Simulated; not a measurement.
# Electronic density of states of Al₂Cu

Khatyrkite (Al₂Cu) in the tetragonal space group I4/mcm, a = 6.067 Å and c = 4.877 Å. Calculated with the PBEsol functional (a plane-wave cutoff of 420 eV and 10 × 10 × 10 k-points); the density of states was taken on 16 × 16 × 16 k-points. Zero is the Fermi level.

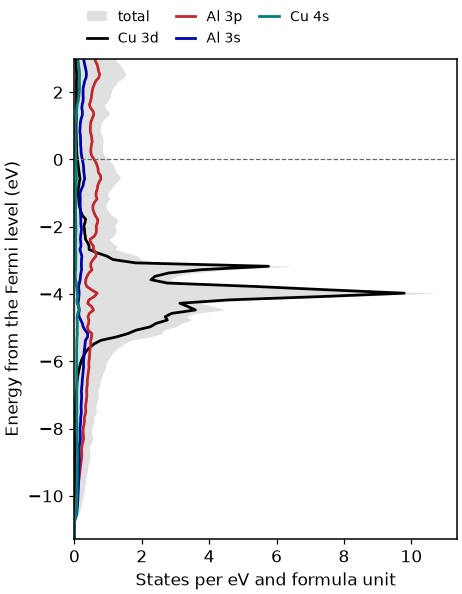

At the Fermi level lie 1.0 states per eV and formula unit, a mix of Al 3p (58 %) and Al 3s (23 %). From the Fermi level filled states run without a break down to −10.7 eV; the lowest 1 eV of this range is a mix of Al 3s (42 %), Cu 4s (30 %) and Al 3p (27 %). In the bands from −10.7 to −0.1 eV the Cu 3d states hold 9.7 electrons per atom, on average at −4.0 eV.

The run (SCF, bands and DOS, PBEsol, Al2Cu, 6 atoms, k-mesh 10×10×10, cutoff 420 eV, dense mesh 16×16×16) took 11 s on 4 threads of Intel Xeon Platinum 8488C (Sapphire Rapids), shared host.
